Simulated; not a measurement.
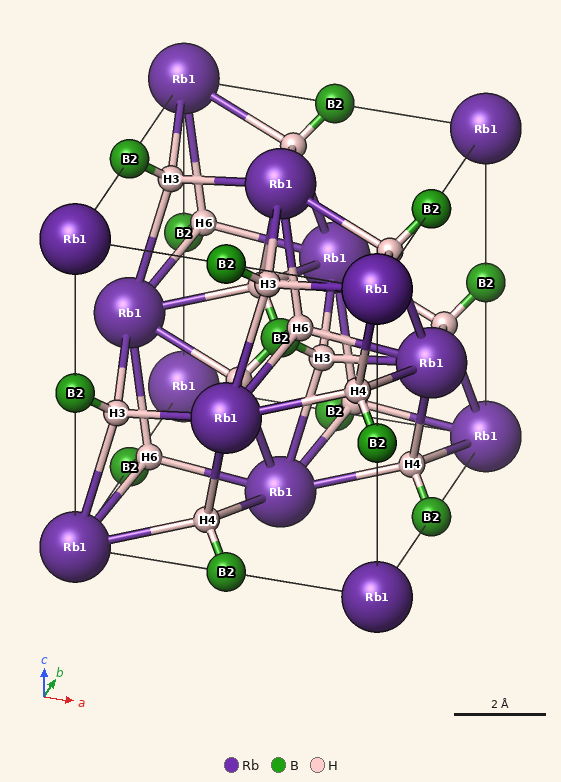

The input geometry of run A (ball-and-stick view of the cell 4 times as large as that of the calculation, set on its symmetry axes, seen at an oblique angle; atoms are numbered from 1 in the order of the input).

## What a change does: single-point calculation on RbBH$_{4}$

System: RbBH$_{4}$ (F222, 6 atoms in the cell).
Method of run A: DFT PBE, scalar-relativistic, plane waves, PAW, no spin polarisation.

The structure derives from a Materials Project entry. Text and figures count atoms from 1; the logs count them from 0 in places.

**Input file, run A**
```yaml
crystal:
  lattice:
    - [0.0, 3.5150315044, 3.9104725486]
    - [3.7786588672, 0.0, 3.9104725486]
    - [3.7786588672, 3.5150315044, 0.0]
  atoms:
    - { symbol: Rb, position: [0.0, 0.0, 0.0] }
    - { symbol: B, position: [0.5, 0.5, 0.5] }
    - { symbol: H, position: [0.6010972878, 0.6010972878, 0.6010972878] }
    - { symbol: H, position: [0.1967081367, 0.6010972878, 0.6010972878] }
    - { symbol: H, position: [0.6010972878, 0.6010972878, 0.1967081367] }
    - { symbol: H, position: [0.6010972878, 0.1967081367, 0.6010972878] }
basis:
  ecutwfc: 520.0
kpoints:
  mp_grid: { grid: [6, 6, 6] }
hamiltonian:
  xc: pbe
scf:
  occupations: { method: gaussian, width: 0.05 }
output:
  forces: true
  stress: true
  eigenvalues: true
```

Launched with:
```bash
dft run input.yaml --threads 1 --pin off --max-ram 2048MiB --backend cpu --events-out ev --progress --plain --runs-dir out
```

Hardware: 1 thread of Arm Neoverse V1, 24 GiB of memory available, shared host.

**Output, shortened to warnings, some set-up lines, iterations and results (run A)**
```
Basis set: ecut = 520 eV, 2797 PW (Γ), exchange–correlation on 80×90×80 points (8 copies of the dense FFT grid, shifted against one another)
Symmetry: 4 space group operations
k-points: 46 of 216 (time reversal used)
Initial density: superposition of atomic densities (neutral atoms: chi_scale 0, normalization atom), corrected by the library's trained network
[...]
SCF iter   1: F=—  HF=-3488.828043 eV  |F-HF|=—  |Δ(HF+E_count)|=         —  Δρ=1.01e-3  dr2=1.20e-3  ethr=1.77e-3  ⟨swp⟩=6.2  Hψ=4461  notcnv=0
SCF iter   2: F=—  HF=-3488.830207 eV  |F-HF|=—  |Δ(HF+E_count)|=   2.16e-3  Δρ=5.10e-4  dr2=2.22e-4  ethr=7.51e-6  ⟨swp⟩=2.2  Hψ=1564  notcnv=0  defer=46
SCF iter   3: F=—  HF=-3488.831202 eV  |F-HF|=—  |Δ(HF+E_count)|=   9.95e-4  Δρ=1.44e-4  dr2=2.67e-5  ethr=1.39e-6  ⟨swp⟩=2.0  Hψ=1068  notcnv=0  defer=15
SCF iter   4: F=—  HF=-3488.831311 eV  |F-HF|=—  |Δ(HF+E_count)|=   1.08e-4  Δρ=5.39e-5  dr2=4.31e-6  ethr=1.67e-7  ⟨swp⟩=2.3  Hψ=874  notcnv=0  defer=15
SCF iter   5: F=-3488.831313 eV  HF=-3488.831313 eV  |F-HF|=1.32e-7  |Δ(HF+E_count)|=   2.10e-6  Δρ=8.15e-6  dr2=2.91e-8  ethr=2.70e-8  ⟨swp⟩=2.0  Hψ=761  notcnv=0  defer=15
SCF iter   6: F=-3488.831313 eV  HF=-3488.831313 eV  |F-HF|=8.39e-10  |Δ(HF+E_count)|=   1.64e-7  Δρ=1.20e-6  dr2=6.58e-10  ethr=1.82e-10  ⟨swp⟩=5.5  Hψ=3283  notcnv=0
SCF 1 converged in 6 iterations: F = -3488.831313 eV  dr2 = 6.58e-10
SCF converged after 6 iterations
Free energy (F): -3488.831313 eV
Harris-Foulkes:  -3488.831313 eV  (|F-HF|=8.39e-10)
Internal energy: -3488.831313 eV  (E = F + TS)
E sigma→0 (E₀):  -3488.831313 eV
Fermi energy:    1.023573 eV
--- Per-component energies (eV) ---
  E_band       = -139.327870
  E_kinetic    = 291.503740
  E_local      = -778.261996  (includes V_loc(G=0)·N_el)
  E_nonlocal   = 189.958278
  E_hartree    = 209.627640
  E_xc         = -197.513560
  E_vxc        = -219.725108  (∫ρ·V_xc dr)
  E_paw        = -2698.499288  (= ΣΔE_a)
  E_vpaw       = -42.056631  (= ΣTr[D̂ρ^β])
  E_aug_tail   = -0.001279  (compensation charges beyond the density's cutoff)
  E_ewald      = -505.644847
  E_smearing   = -0.000000  (= −TS)
  E_closure    = -0.000000  (closes the sum)
  Σ components = -3488.831313   (vs F -3488.831313, Δ=0.00e0)
--- Forces (eV/Å), atoms counted from 1 ---
  atom   1  Rb     0.00000000     0.00000000     0.00000000
  atom   2  B      0.00000000     0.00000000     0.00000000
  atom   3  H     -0.71840798    -0.46521389    -0.85313189
  atom   4  H     -0.71840798     0.46521389     0.85313189
  atom   5  H      0.71840798     0.46521389    -0.85313189
  atom   6  H      0.71840798    -0.46521389     0.85313189
  max |Σ_I F_I| component: 1.11e-16 eV/Å
--- Stress (GPa, compression-positive) ---
       -4.590269       0.000000       0.000000
        0.000000      -2.616536       0.000000
        0.000000       0.000000      -5.437765
  P = ⅓ Tr σ = -4.2149 GPa (-42.149 kbar)
```

For run B the input was changed thus:
```diff
-    - [3.7786588672, 0.0, 3.9104725486]
-    - [3.7786588672, 3.5150315044, 0.0]
+    - [3.383217823, 0.0, 3.9104725486]
+    - [3.383217823, 3.5150315044, 0.0]
```

Predict how the results change.

With the same functional and potentials, run B lies 27.9 meV per atom lower. The gap on the mesh goes from 5.07 to 5.36 eV. The pressure goes from −4.21 to −1.81 GPa. The largest force goes from 1.208 to 0.663 eV/Å. The volume per atom goes from 17.31 to 15.50 Å³. The number of SCF iterations is the same. The plane waves at Γ go from 2797 to 2471.

**Output, shortened to warnings, some set-up lines, iterations and results (run B)**
```
Basis set: ecut = 520 eV, 2471 PW (Γ), exchange–correlation on 80×80×80 points (8 copies of the dense FFT grid, shifted against one another)
Symmetry: 4 space group operations
k-points: 46 of 216 (time reversal used)
Initial density: superposition of atomic densities (neutral atoms: chi_scale 0, normalization atom), corrected by the library's trained network
[...]
SCF iter   1: F=—  HF=-3488.995681 eV  |F-HF|=—  |Δ(HF+E_count)|=         —  Δρ=8.87e-4  dr2=8.33e-4  ethr=1.77e-3  ⟨swp⟩=6.1  Hψ=4459  notcnv=0
SCF iter   2: F=—  HF=-3488.997668 eV  |F-HF|=—  |Δ(HF+E_count)|=   1.99e-3  Δρ=4.73e-4  dr2=1.87e-4  ethr=5.20e-6  ⟨swp⟩=2.2  Hψ=1545  notcnv=0  defer=30
SCF iter   3: F=—  HF=-3488.998399 eV  |F-HF|=—  |Δ(HF+E_count)|=   7.31e-4  Δρ=1.74e-4  dr2=3.71e-5  ethr=1.17e-6  ⟨swp⟩=2.0  Hψ=1062  notcnv=0  defer=9
SCF iter   4: F=—  HF=-3488.998444 eV  |F-HF|=—  |Δ(HF+E_count)|=   4.43e-5  Δρ=3.78e-5  dr2=1.10e-6  ethr=2.32e-7  ⟨swp⟩=2.0  Hψ=817  notcnv=0  defer=9
SCF iter   5: F=-3488.998448 eV  HF=-3488.998448 eV  |F-HF|=1.14e-7  |Δ(HF+E_count)|=   4.22e-6  Δρ=7.77e-6  dr2=3.04e-8  ethr=6.90e-9  ⟨swp⟩=2.0  Hψ=903  notcnv=0  defer=9
SCF iter   6: F=-3488.998448 eV  HF=-3488.998448 eV  |F-HF|=5.83e-10  |Δ(HF+E_count)|=   1.32e-7  Δρ=1.33e-6  dr2=1.28e-9  ethr=1.90e-10  ⟨swp⟩=5.0  Hψ=3039  notcnv=0
SCF 1 converged in 6 iterations: F = -3488.998448 eV  dr2 = 1.28e-9
SCF converged after 6 iterations
Free energy (F): -3488.998448 eV
Harris-Foulkes:  -3488.998448 eV  (|F-HF|=5.83e-10)
Internal energy: -3488.998448 eV  (E = F + TS)
E sigma→0 (E₀):  -3488.998448 eV
Fermi energy:    1.638867 eV
--- Per-component energies (eV) ---
  E_band       = -130.906001
  E_kinetic    = 295.375511
  E_local      = -754.738556  (includes V_loc(G=0)·N_el)
  E_nonlocal   = 190.536073
  E_hartree    = 200.861917
  E_xc         = -198.871454
  E_vxc        = -221.511485  (∫ρ·V_xc dr)
  E_paw        = -2698.718802  (= ΣΔE_a)
  E_vpaw       = -42.290576  (= ΣTr[D̂ρ^β])
  E_aug_tail   = -0.001331  (compensation charges beyond the density's cutoff)
  E_ewald      = -523.441806
  E_smearing   = -0.000000  (= −TS)
  E_closure    = 0.000000  (closes the sum)
  Σ components = -3488.998448   (vs F -3488.998448, Δ=0.00e0)
--- Forces (eV/Å), atoms counted from 1 ---
  atom   1  Rb     0.00000000     0.00000000     0.00000000
  atom   2  B      0.00000000     0.00000000     0.00000000
  atom   3  H     -0.10728924    -0.22288489    -0.61538951
  atom   4  H     -0.10728924     0.22288489     0.61538951
  atom   5  H      0.10728924     0.22288489    -0.61538951
  atom   6  H      0.10728924    -0.22288489     0.61538951
  max |Σ_I F_I| component: 2.78e-17 eV/Å
--- Stress (GPa, compression-positive) ---
        0.205328       0.000000       0.000000
        0.000000      -1.228282       0.000000
        0.000000       0.000000      -4.392953
  P = ⅓ Tr σ = -1.8053 GPa (-18.053 kbar)
```

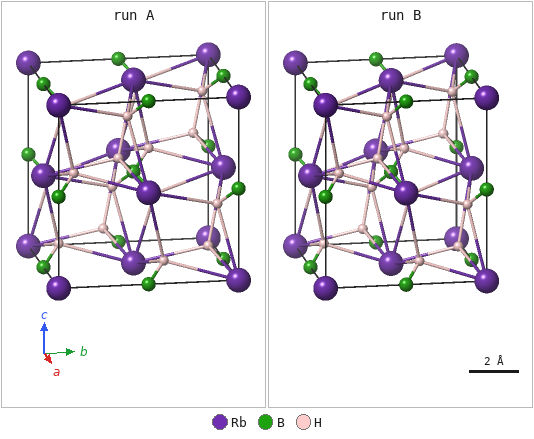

The two input geometries at one scale (ball-and-stick view of the cell 4 times as large as that of the calculation, set on its symmetry axes, seen slightly off an axis). The atoms keep their places relative to the cell (all moves are under 0.005 Å). The drawn cell changes as follows: a stays at 7.030 Å, b 7.557 → 6.766 Å (−10.5 %), c stays at 7.821 Å; the volume changes by −10.5 %. Among the contacts that change: H–Rb 3.197 → 2.901 Å, B–H 1.309 → 1.264 Å, H–Rb 3.012 → 2.993 Å, H–Rb 3.290 → 3.272 Å.

**The two runs side by side**

| quantity | run A | run B |
| --- | --- | --- |
| outcome | converged | converged |
| free energy per atom (eV) | −581.4719 | −581.4997 |
| gap on the mesh (eV) | 5.07 | 5.36 |
| pressure (GPa) | −4.21 | −1.81 |
| volume per atom (Å³) | 17.31 | 15.50 |
| largest force (eV/Å) | 1.208 | 0.663 |
| SCF iterations | 6 | 6 |
| irreducible k-points | 46 | 46 |
| plane waves at Γ | 2797 | 2471 |
| wall time (shared host) | 7.3 s | 7.8 s |
